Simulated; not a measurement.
# GaIr: substituted relatives, part 2 of 2

What happens to the structure of GaIr under Ga → Al; Ir → Co? Each swap replaces an element on all its sites; cell and atoms are relaxed again.

DFT PBEsol, scalar-relativistic, plane waves, PAW.

### Step 6. A first look at the start (GaCo)

The input, input.yaml:

```yaml
crystal:
  lattice:
    - [2.903178637, 0.0, 0.0]
    - [0.0, 2.903178637, 0.0]
    - [0.0, 0.0, 2.903178637]
  atoms:
    - { symbol: Ga, position: [0.0, 0.0, 0.0] }
    - { symbol: Co, position: [0.5, 0.5, 0.5], spin: 3.0 }
basis:
  ecutwfc: 420
kpoints:
  mp_grid: { grid: [6, 6, 6] }
hamiltonian:
  xc: pbesol
scf:
  occupations: { method: gaussian, width: 0.1 }
  lower_state_search: "off"
output:
  forces: true
  stress: true
  eigenvalues: true
  populations: true
magnetization:
  spin_polarized: true
```

Command:

```console
$ dft run input.yaml --threads 1 --pin off --max-ram 2560MiB --backend cpu --events-out ev --progress --plain --runs-dir out
```

The log of the run, shortened:

```text
Warning: RAYON_NUM_THREADS=1 ignored (pool sized by the plan → 1); use --threads N
[...]
Pseudopotentials: kind: paw
Pseudopotential: Ga, paw, valence charge 13, recommended cutoff 420 eV (normal), Ga.paw
Pseudopotential: Co, paw, valence charge 17, recommended cutoff 420 eV (normal), Co.paw
Functional definition: PBEsol
[...]
Crystal: 2 atoms, lattice volume = 24.469 Å³
[...]
  atom   2  Co     0.00000000     0.00000000    -0.00000000
[...]
--- Stress (GPa, compression-positive) ---
      -11.182676       0.000000      -0.000000
        0.000000     -11.182676       0.000000
        0.000000       0.000000     -11.182676
  P = ⅓ Tr σ = -11.1827 GPa (-111.827 kbar)
--- Band table (eV; the first three rows and the last of 40) ---
[... band rows left out ...]
[...]
--- Löwdin populations: 2 sites ---
  site symbol       q [e]    m [muB]
     0     Ga     13.4033    -0.0302
     1     Co     16.4694     0.2729
  spilling = 0.004243 (of n_electrons = 30.000000)
```

Run time: 2.8 s. Hardware: 1 thread of Arm Neoverse V1, shared host; peak memory 0.28 GiB.

Site by site:

| atom | moment in the atom's sphere (μB) | Löwdin electrons |
| --- | --- | --- |
| Ga1 | -0.01 | 13.40 |
| Co2 | 0.28 | 16.47 |

The probe gives pressure -11.2 GPa, largest force 0.00 eV/Å, gap on this mesh none (metal). With stress or forces this large, a rough relaxation on a coarse mesh goes ahead of the careful one.

### Step 7. Rough relaxation on the coarse mesh (GaCo)

The input, input.yaml:

```yaml
crystal:
  lattice:
    - [2.903178637, 0.0, 0.0]
    - [0.0, 2.903178637, 0.0]
    - [0.0, 0.0, 2.903178637]
  atoms:
    - { symbol: Ga, position: [0.0, 0.0, 0.0] }
    - { symbol: Co, position: [0.5, 0.5, 0.5], spin: 0.3 }
basis:
  ecutwfc: 420
kpoints:
  mp_grid: { grid: [8, 8, 8] }
hamiltonian:
  xc: pbesol
scf:
  occupations: { method: gaussian, width: 0.1 }
output:
  forces: true
  stress: true
  eigenvalues: true
  populations: true
magnetization:
  spin_polarized: true
relax:
  adjacent_minimum: "off"
  f_tol: 0.05
  max_steps: 60
  cell: { stress_tol: 0.5 }
```

Command:

```console
$ dft run input.yaml --threads 1 --pin off --max-ram 2560MiB --backend cpu --events-out ev --progress --plain --runs-dir out
```

The log of the run:

```text
Warning: RAYON_NUM_THREADS=1 ignored (pool sized by the plan → 1); use --threads N
[... 7 set-up lines as earlier in the session ...]
Crystal: 2 atoms, lattice volume = 24.469 Å³
Basis set: ecut = 420 eV, 461 PW (Γ), exchange–correlation on 40×40×40 points (8 copies of the dense FFT grid, shifted against one another)
Bands: 20, of which v1, the nominal top of the filled ones, is band 15 counted from 1 (14 counted from 0)
[... 1 set-up line as earlier in the session ...]
Space group: Pm-3m (ITA 221), of the structure as read, at distance tolerance 2.9e-5 Å
Magnetic group: BNS 221.92 (UNI 1594), of the structure as read, at distance tolerance 2.9e-5 Å
k-points: 35 of 512
Non-local potential: Ga, projectors of the file, l = 0: 2, l = 1: 2, l = 2: 3, l = 3: 1
Non-local potential: Co, projectors of the file, l = 0: 3, l = 1: 2, l = 2: 3, l = 3: 1
[... 1 set-up line as earlier in the session ...]
PAW frozen core: Ga, regenerated for the run's functional, and the local potential with it (the file was generated under x = pbe(κ = 0.804, μ = 0.2195149727645171), c = pbe(β = 0.06672455060314922))
PAW frozen core: Co, regenerated for the run's functional, and the local potential with it (the file was generated under x = pbe(κ = 0.804, μ = 0.2195149727645171), c = pbe(β = 0.06672455060314922))
PAW one-centre angular grid: Ga, 590 points (default); XC on 64 Gauss nodes
PAW one-centre angular grid: Co, 590 points (default); XC on 64 Gauss nodes
Initial density: superposition of atomic densities (chi_scale 0.1, normalization cell)
Starting moments: Σ|m| = 0.3 μB on 1 of 2 sites
[... 2 set-up lines as earlier in the session ...]
iter 1 solved again at ethr=2.33e-3 eV; its pass at ethr=3.10e-3 eV (dr2=6.99e-1 eV) is discarded
SCF iter   1: F=—  HF=-8835.431279 eV  |F-HF|=—  |Δ(HF+E_count)|=         —  Δρ=3.76e-2 (↑3.38e-2 ↓3.76e-2)  dr2=6.99e-1  dr2_m=4.00e-3  M=0.235 μB ∫|m|=0.296 μB  β_m=0.30  ethr=2.33e-3  ⟨swp⟩=1.0  Hψ=7743  notcnv=0
Mixer restart at iter 1: flushing history
preconditioner: auto → none  [metal: Δε(μ)=0.013 eV  Ē_g=13.870 eV  σ=0.100 eV  W_gap=0.07  n_scr=6 (ndim 8)  ℏωp=35.2 eV  f_vac=0.000  D(μ)=1.48/eV (n_scr^D=18)  sad-step TF]
SCF iter   2: F=—  HF=-8835.525036 eV  |F-HF|=—  |Δ(HF+E_count)|=   9.38e-2  Δρ=2.01e-2 (↑1.79e-2 ↓2.01e-2)  dr2=3.65e-1  dr2_m=3.17e-3  M=0.241 μB ∫|m|=0.304 μB  β_m=0.34  ethr=2.33e-3  ⟨swp⟩=2.9  Hψ=2390  notcnv=0
SCF iter   3: F=—  HF=-8836.136229 eV  |F-HF|=—  |Δ(HF+E_count)|=   6.11e-1  Δρ=1.28e-2 (↑1.05e-2 ↓1.28e-2)  dr2=8.13e-2  dr2_m=1.57e-3  M=0.239 μB ∫|m|=0.305 μB  β_m=0.49  ethr=1.22e-3  ⟨swp⟩=2.3  Hψ=2300  notcnv=0  defer=23
SCF iter   4: F=—  HF=-8836.642363 eV  |F-HF|=—  |Δ(HF+E_count)|=         —  Δρ=1.19e-2 (↑1.06e-2 ↓1.19e-2)  dr2=1.09e-1  dr2_m=3.36e-4  M=0.227 μB ∫|m|=0.297 μB  β_m=0.49  ethr=2.71e-4  ⟨swp⟩=2.0  Hψ=2609  notcnv=0  defer=33
Mixer restart at iter 4: flushing history
SCF iter   5: F=—  HF=-8836.805638 eV  |F-HF|=—  |Δ(HF+E_count)|=   1.63e-1  Δρ=1.37e-2 (↑1.37e-2 ↓1.27e-2)  dr2=8.85e-2  dr2_m=1.22e-4  M=0.227 μB ∫|m|=0.295 μB  β_m=0.38  ethr=2.71e-4  ⟨swp⟩=2.4  Hψ=3174  notcnv=0  defer=36
SCF iter   6: F=—  HF=-8836.755856 eV  |F-HF|=—  |Δ(HF+E_count)|=   4.98e-2  Δρ=5.25e-3 (↑4.13e-3 ↓5.25e-3)  dr2=1.95e-2  dr2_m=1.39e-4  M=0.224 μB ∫|m|=0.294 μB  β_m=0.49  ethr=2.71e-4  ⟨swp⟩=2.1  Hψ=2249  notcnv=0  defer=40
SCF iter   7: F=—  HF=-8836.797685 eV  |F-HF|=—  |Δ(HF+E_count)|=   4.18e-2  Δρ=2.55e-3 (↑1.38e-3 ↓2.55e-3)  dr2=3.44e-3  dr2_m=8.80e-5  M=0.219 μB ∫|m|=0.288 μB  β_m=0.47  ethr=6.50e-5  ⟨swp⟩=2.2  Hψ=2270  notcnv=0  defer=40
SCF iter   8: F=—  HF=-8836.801913 eV  |F-HF|=—  |Δ(HF+E_count)|=   4.23e-3  Δρ=9.90e-4 (↑4.38e-4 ↓9.90e-4)  dr2=6.39e-5  dr2_m=1.02e-4  M=0.215 μB ∫|m|=0.283 μB  β_m=0.74  ethr=1.15e-5  ⟨swp⟩=2.2  Hψ=2286  notcnv=0  defer=37
SCF iter   9: F=—  HF=-8836.801923 eV  |F-HF|=—  |Δ(HF+E_count)|=   1.06e-5  Δρ=5.91e-4 (↑5.91e-4 ↓3.73e-4)  dr2=5.73e-6  dr2_m=5.12e-5  M=0.210 μB ∫|m|=0.276 μB  β_m=0.87  ethr=2.13e-7  ⟨swp⟩=2.4  Hψ=2290  notcnv=0  defer=38
SCF iter  10: F=—  HF=-8836.801924 eV  |F-HF|=—  |Δ(HF+E_count)|=   4.71e-7  Δρ=7.83e-5 (↑7.83e-5 ↓6.92e-5)  dr2=3.47e-6  dr2_m=2.97e-8  M=0.205 μB ∫|m|=0.268 μB  β_m=0.82  ethr=1.91e-8  ⟨swp⟩=2.0  Hψ=2426  notcnv=0  defer=38
SCF iter  11: F=—  HF=-8836.801922 eV  |F-HF|=—  |Δ(HF+E_count)|=   1.43e-6  Δρ=3.03e-5 (↑3.03e-5 ↓2.37e-5)  dr2=6.82e-7  dr2_m=5.43e-9  M=0.204 μB ∫|m|=0.267 μB  β_m=0.91  ethr=1.16e-8  ⟨swp⟩=2.3  Hψ=1910  notcnv=0  defer=38
SCF iter  12: F=—  HF=-8836.801923 eV  |F-HF|=—  |Δ(HF+E_count)|=   3.22e-7  Δρ=9.48e-6 (↑2.33e-6 ↓9.48e-6)  dr2=2.94e-8  dr2_m=3.56e-9  M=0.204 μB ∫|m|=0.267 μB  β_m=0.87  ethr=2.27e-9  ⟨swp⟩=2.0  Hψ=1786  notcnv=0  defer=38
SCF iter  13: F=—  HF=-8836.801923 eV  |F-HF|=—  |Δ(HF+E_count)|=   5.43e-9  Δρ=2.91e-6 (↑2.91e-6 ↓2.65e-7)  dr2=1.49e-9  dr2_m=4.83e-10  M=0.204 μB ∫|m|=0.267 μB  β_m=0.89  ethr=9.79e-11  ⟨swp⟩=2.0  Hψ=1781  notcnv=0  defer=38
SCF iter  14: F=-8836.801923 eV  HF=-8836.801923 eV  |F-HF|=7.28e-12  |Δ(HF+E_count)|=  1.31e-10  Δρ=3.78e-7 (↑3.78e-7 ↓1.59e-7)  dr2=9.30e-12  dr2_m=1.60e-11  M=0.204 μB ∫|m|=0.267 μB  ethr=4.95e-12  ⟨swp⟩=4.0  Hψ=4120  notcnv=0
SCF 1 converged in 14 iterations: F = -8836.801923 eV  dr2 = 9.30e-12
relax step   1: F+E_penalty+E_count = -8836.80192259 eV  Δ(F+E_penalty+E_count) = +0.000e0 eV  max|allowed force component| = 3.566e-29 eV/Å  Δτ_max = 0.0000 Å  P = -11.093 GPa  Ω = 24.469 Å³  (14 SCF iters, dr2 threshold 1.00e-7 eV, accepted)
[... 17 lines left out ...]
relax step   2: F+E_penalty+E_count = -8836.85411655 eV  Δ(F+E_penalty+E_count) = -5.219e-2 eV  max|allowed force component| = 8.431e-30 eV/Å  Δτ_max = 0.0000 Å  P = -3.813 GPa  Ω = 23.388 Å³  energy of the carried Pulay correction = +7.573e-4 eV  (10 SCF iters, dr2 threshold 2.00e-7 eV, accepted)
[... 14 lines left out ...]
relax step   3: F+E_penalty+E_count = -8836.86002835 eV  Δ(F+E_penalty+E_count) = -5.912e-3 eV  max|allowed force component| = 9.483e-30 eV/Å  Δτ_max = 0.0000 Å  P = +0.559 GPa  Ω = 22.859 Å³  energy of the carried Pulay correction = +1.140e-3 eV  (10 SCF iters, dr2 threshold 2.00e-7 eV, accepted)
[... 14 lines left out ...]
relax step   4: F+E_penalty+E_count = -8836.86009079 eV  Δ(F+E_penalty+E_count) = -6.243e-5 eV  max|allowed force component| = 1.394e-29 eV/Å  Δτ_max = 0.0000 Å  P = -0.022 GPa  Ω = 22.926 Å³  energy of the carried Pulay correction = +1.092e-3 eV  (10 SCF iters, dr2 threshold 2.00e-7 eV, accepted)
[... 13 lines left out ...]
relax step   5: F+E_penalty+E_count = -8836.85910814 eV  Δ(F+E_penalty+E_count) = +9.827e-4 eV  max|allowed force component| = 7.248e-30 eV/Å  Δτ_max = 0.0000 Å  P = -0.032 GPa  Ω = 22.926 Å³  stress off target by 3.16e-2 GPa  SCF on the basis re-selected at this cell (its energy is not comparable with the rows above)  (9 SCF iters)
basis re-selected at this cell: Δ(F+E_penalty+E_count) = +9.827e-4 eV, ΔP = -0.010 GPa vs the last step (what re-selecting the basis moved, of the pressure what is left beyond the Pulay correction that the steps carried, after the strain that the cell walked since its last selection, with what the two solves' SCF thresholds leave and, on support functions, any second-order correction that the steps lacked; it is no measure of the basis error at this ecutwfc). This SCF's stress stands 3.16e-2 GPa from its target on what of the cell is left free (relax.cell.stress_tol is 5.00e-1 GPa) and its largest allowed force component is 7.25e-30 eV/Å (relax.f_tol is 5.00e-2 eV/Å): within both
SCF converged after 9 iterations
Magnetization: 0.1217 μB (15.0609 up, 14.9391 down)
Absolute magnetization: 0.1508 μB (∫|ρ↑−ρ↓|, with the PAW one-centre terms)
Spin contamination: 0.0013 ħ² per cell (⟨S²⟩ above its minimum at these occupations)
Per-site moments (μB) at R_I (Å): [(-0.004612393792668766, 1.0148351821816912), (0.13573697549151564, 1.0148351821816912)]
Free energy (F): -8836.859108 eV
Harris-Foulkes:  -8836.859108 eV  (|F-HF|=2.56e-10)
Internal energy: -8836.852273 eV  (E = F + TS)
E sigma→0 (E₀):  -8836.855690 eV
Entropy (-TS):   -0.006835 eV (-3.418 meV/atom)
Fermi energy:    17.575968 eV
--- Per-component energies (eV) ---
  E_band       = -197.468451
  E_kinetic    = 575.558886
  E_local      = -4399.787571  (includes V_loc(G=0)·N_el)
  E_nonlocal   = 887.331915
  E_hartree    = 1955.292046
  E_xc         = -228.129226
  E_vxc        = -265.157257  (∫ρ·V_xc dr)
  E_paw        = -3436.374132  (= ΣΔE_a)
  E_vpaw       = -905.999536  (= ΣTr[D̂ρ^β])
  E_aug_tail   = -0.000112  (compensation charges beyond the density's cutoff)
  E_ewald      = -4191.795477
  E_core_change = 1.051397  (= ΣΔE_core)
  E_smearing   = -0.006835  (= −TS)
  E_closure    = -0.000000  (closes the sum)
  Σ components = -8836.859108   (vs F -8836.859108, Δ=0.00e0)
--- Forces (eV/Å), atoms counted from 1 ---
  atom   1  Ga     0.00000000     0.00000000     0.00000000
  atom   2  Co    -0.00000000     0.00000000     0.00000000
  max |Σ_I F_I| component: 1.50e-29 eV/Å
--- Stress (GPa, compression-positive) ---
       -0.031629      -0.000000       0.000000
        0.000000      -0.031629      -0.000000
        0.000000      -0.000000      -0.031629
  P = ⅓ Tr σ = -0.0316 GPa (-0.316 kbar)
--- Band table (eV; the first three rows and the last of 70) ---
  k-point 0 ↑: bands = ["-76.9383", "-40.3819", "-40.3819", "-40.3819", "2.3535", "2.3535", "2.7428", "2.7428", "2.7428", "5.1016", "14.7657", "14.7657", "16.7654", "16.7654", "16.7654", "22.8373", "22.8373", "22.8373", "28.7829", "28.7829"]
  k-point 1 ↑: bands = ["-76.9377", "-40.3886", "-40.3813", "-40.3813", "2.3631", "2.3976", "2.7267", "2.7267", "2.7467", "5.4066", "14.6972", "14.7966", "16.5641", "16.5641", "16.7656", "20.9747", "23.3725", "23.3725", "28.8290", "29.7081"]
  k-point 2 ↑: bands = ["-76.9365", "-40.4048", "-40.3801", "-40.3801", "2.3861", "2.4983", "2.6881", "2.6881", "2.7561", "6.3213", "14.0850", "14.8734", "16.1515", "16.1515", "16.7662", "18.5942", "24.7863", "24.7863", "28.9644", "30.2405"]
  k-point 34 ↓: bands = ["-76.7669", "-40.2611", "-40.2611", "-40.2611", "2.4483", "2.4483", "2.4483", "2.9249", "2.9249", "13.2534", "13.2534", "13.2534", "17.4615", "17.4615", "18.4181", "21.4299", "21.4299", "21.4299", "22.5620", "22.5620"]
--- Relaxed structure (4 steps of the walk, 4 accepted, 1 SCFs on fresh bases) ---
  F+E_penalty+E_count = -8836.85910814 eV   max|allowed force component| = 7.248e-30 eV/Å   (the final SCF, on the basis selected at the relaxed cell)
  cell:  # Å, volume = 22.9257 Å³
    - [2.8408017726821937, -9.629649721936176e-35, -1.925929944387236e-34]
    - [1.6049416203226968e-34, 2.8408017726821937, 1.6049416203226965e-35]
    - [-4.493836536903551e-34, 1.6049416203226965e-35, 2.8408017726821937]
  atoms:
    - { symbol: Ga, position: [1.7275693961756836e-37, -6.9102775826530845e-37, 2.5139443397233004e-48] }
    - { symbol: Co, position: [0.5, 0.5, 0.5] }
--- Löwdin populations: 2 sites ---
  site symbol       q [e]    m [muB]
     0     Ga     13.3757    -0.0078
     1     Co     16.4978     0.1331
  spilling = 0.004217 (of n_electrons = 30.000000)
```

Run time: 16 s. Hardware: 1 thread of Arm Neoverse V1, shared host; peak memory 0.31 GiB.

Relaxation path:

```csv
step,E - E(step 1) (eV/cell),largest force component (eV/Å),pressure (GPa),volume (Å³)
1,0.0000,0.0000,-11.09,24.47
2,-0.0522,0.0000,-3.81,23.39
3,-0.0581,0.0000,0.56,22.86
4,-0.0582,0.0000,-0.02,22.93
5,-0.0572,0.0000,-0.03,22.93
```

Step 1 is the start. Step 5 repeats the geometry before it on a plane-wave basis chosen anew for that cell, so its energy need not be comparable with the rows above.

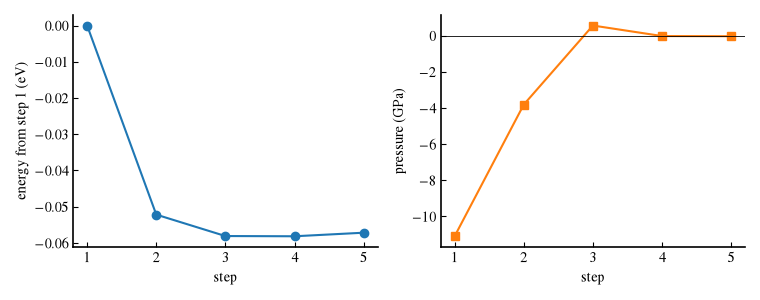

Energy and pressure along the relaxation.

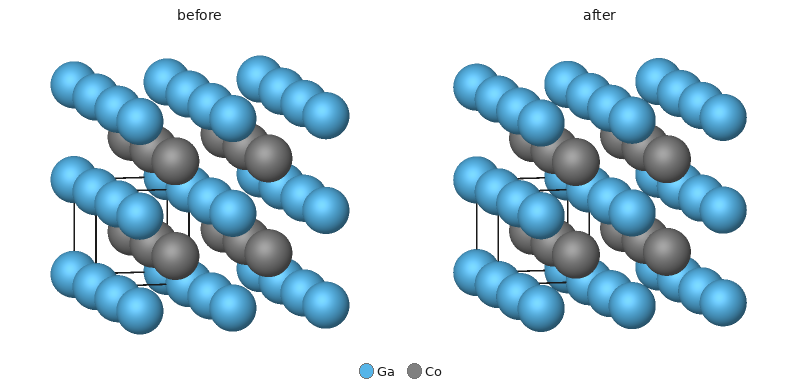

The structure before (left) and after (right) the relaxation, drawn at the same scale. The change is too small to see at this scale.

|  | before | after | change |
| --- | --- | --- | --- |
| a (Å) | 2.903 | 2.841 | -2.1 % |
| b (Å) | 2.903 | 2.841 | -2.1 % |
| c (Å) | 2.903 | 2.841 | -2.1 % |
| volume (Å³/atom) | 12.23 | 11.46 | -6.3 % |
| shortest distance (Å) | 2.514 | 2.460 | -2.1 % |
| space group (0.01 Å) | Pm-3m | Pm-3m | same |

Forces and stress were held to the start's 48 operations: a distortion of lower symmetry was not tested.

Per atom:

| atom | moment in the atom's sphere (μB) | Löwdin electrons |
| --- | --- | --- |
| Ga1 | 0.00 | 13.38 |
| Co2 | 0.14 | 16.50 |

### Step 8. Relaxing cell and atoms (GaCo)

The input, input.yaml:

```yaml
crystal:
  lattice:
    - [2.8408017727, 0.0, 0.0]
    - [0.0, 2.8408017727, 0.0]
    - [0.0, 0.0, 2.8408017727]
  atoms:
    - { symbol: Ga, position: [0.0, 0.0, 0.0] }
    - { symbol: Co, position: [0.5, 0.5, 0.5], spin: 0.15 }
basis:
  ecutwfc: 420
kpoints:
  mp_grid: { grid: [14, 14, 14] }
hamiltonian:
  xc: pbesol
scf:
  occupations: { method: gaussian, width: 0.1 }
output:
  forces: true
  stress: true
  eigenvalues: true
  populations: true
magnetization:
  spin_polarized: true
relax:
  adjacent_minimum: "off"
  f_tol: 0.01
  max_steps: 60
  cell: { stress_tol: 0.1 }
```

Command:

```console
$ dft run input.yaml --threads 1 --pin off --max-ram 2560MiB --backend cpu --events-out ev --progress --plain --runs-dir out
```

The log of the run, shortened:

```text
Warning: RAYON_NUM_THREADS=1 ignored (pool sized by the plan → 1); use --threads N
[...]
[... 4 set-up lines as earlier in the session ...]
[...]
Crystal: 2 atoms, lattice volume = 22.926 Å³
Basis set: ecut = 420 eV, 461 PW (Γ), exchange–correlation on 40×40×40 points (8 copies of the dense FFT grid, shifted against one another)
[...]
WARN: the starting moments were not kept: the SCF closed with an absolute magnetisation of 2.8e-6 μB, where they sum to 0.15 μB in size (1 site). That is at most 0.1 of that sum. Measured as dr2_m measures the in/out step, that magnetisation stands 1.8e-11 eV from none, at or under the [...]
  cell:  # Å, volume = 22.9118 Å³
    - [2.840228059612005, -4.012354050806741e-36, 8.024708101613482e-36]
    - [-4.012354050806741e-36, 2.840228059612005, 4.012354050806741e-36]
    - [4.012354050806741e-36, 4.012354050806741e-36, 2.840228059612005]
  atoms:
    - { symbol: Ga, position: [1.5709099088952725e-89, -6.620634284975431e-38, -4.4137561899836206e-38] }
    - { symbol: Co, position: [0.5, 0.5, 0.5] }
--- Löwdin populations: 2 sites ---
  site symbol       q [e]    m [muB]
     0     Ga     13.3790    -0.0000
     1     Co     16.4934     0.0000
  spilling = 0.004254 (of n_electrons = 30.000000)
```

Wall time 28 s (1 thread of Arm Neoverse V1, shared host); peak memory 0.39 GiB.

Step by step:

| step | energy from step 1 (eV/cell) | largest force component (eV/Å) | pressure (GPa) | volume (Å³) |
| --- | --- | --- | --- | --- |
| 1 | 0.0000 | 0.0000 | -0.19 | 22.93 |
| 2 | 0.0000 | 0.0000 | -0.07 | 22.91 |
| 3 | 0.0000 | 0.0000 | -0.07 | 22.91 |

Step 1 is the start. Step 3 repeats the geometry before it on a plane-wave basis chosen anew for that cell, so its energy need not be comparable with the rows above.

|  | before | after | change |
| --- | --- | --- | --- |
| a (Å) | 2.841 | 2.840 | 0.0 % |
| b (Å) | 2.841 | 2.840 | 0.0 % |
| c (Å) | 2.841 | 2.840 | 0.0 % |
| volume (Å³/atom) | 11.46 | 11.46 | -0.1 % |
| shortest distance (Å) | 2.460 | 2.460 | 0.0 % |
| space group (0.01 Å) | Pm-3m | Pm-3m | same |

The run keeps the 48 symmetry operations of the start, so it could not have lowered the symmetry.

Per atom:

| atom | Löwdin electrons |
| --- | --- |
| Ga1 | 13.38 |
| Co2 | 16.49 |

### Step 9. Comparison

Lengths are those of the vectors of the cell that was run:

| swap | formula | volume (Å³/atom) | a (Å) | b (Å) | c (Å) | gap (eV) | space group | ΔH_f (eV/atom) |
| --- | --- | --- | --- | --- | --- | --- | --- | --- |
| none | GaIr | 13.77 | 3.020 | 3.020 | 3.020 | metal | Pm-3m (221) | -0.398 |
| Ga → Al | AlIr | 13.36 | 2.989 | 2.989 | 2.989 | metal | Pm-3m (221) | -0.924 |
| Ir → Co | GaCo | 11.46 | 2.840 | 2.840 | 2.840 | metal | Pm-3m (221) | -0.331 |

Lengths are those of the computed cell. Formation energies count from the elements' standard states in the same functional (gases as molecules), at zero temperature and without zero-point motion.

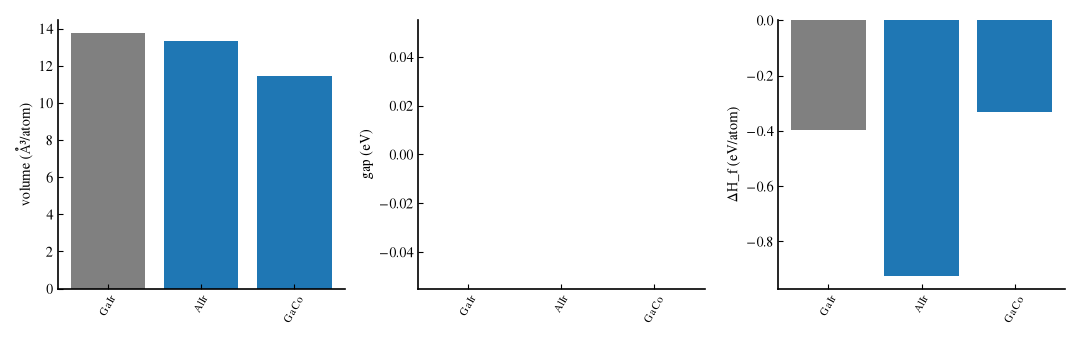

Volume, gap and formation energy of each crystal; the start is grey.

### Step 10. Results

What follows sums up all 2 parts.

| quantity | value |
| --- | --- |
| Ga → Al (AlIr) | 13.36 Å³/atom, gap none (metal), ΔH_f -0.92 eV/atom |
| Ir → Co (GaCo) | 11.46 Å³/atom, gap none (metal), ΔH_f -0.33 eV/atom |

What this shows: The volume per atom runs from -16.8 % (GaCo) to -3.0 % (AlIr) against the relaxed parent. All of them are metals at this level. AlIr has the lowest formation energy in this structure (-0.92 eV/atom). A negative value alone does not show stability: other structures and competing compounds were not computed. Some runs ended without the moments they were started with. The runs treat Ir without spin-orbit coupling.
